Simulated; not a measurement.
# Where the states of ScAl₃ lie

ScAl₃, cubic, space group Pm3̄m (No. 221), a = 4.088 Å. An r²SCAN calculation by the program (a plane-wave cutoff of 500 eV and 10 × 10 × 10 k-points); the density of states was taken on 14 × 14 × 14 k-points. Zero is the Fermi level.

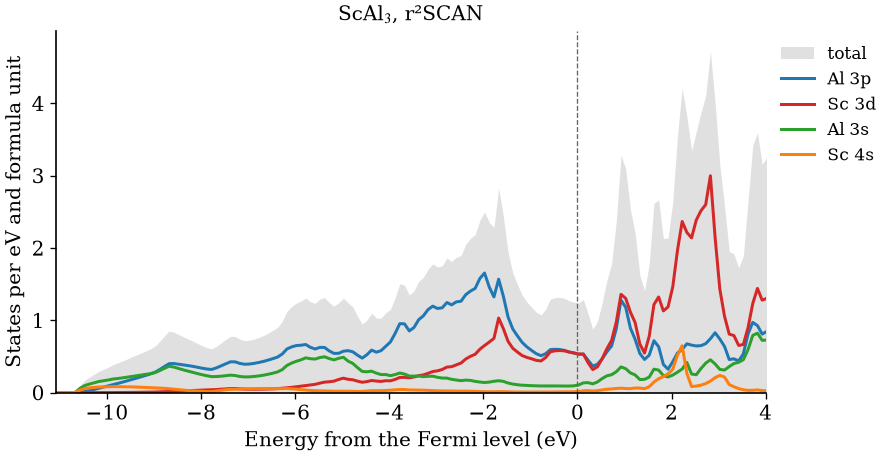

At the Fermi level lie 1.2 states per eV and formula unit, a mix of Al 3p (43 %) and Sc 3d (42 %). The tallest filled peak in the plot stands near −1.7 eV and is a mix of Al 3p (57 %) and Sc 3d (34 %).

Run time: 12 s on 2 threads of Arm Neoverse V2, shared host (SCF, bands and DOS, r2SCAN, ScAl3, 4 atoms, k-mesh 10×10×10, cutoff 500 eV, dense mesh 14×14×14).
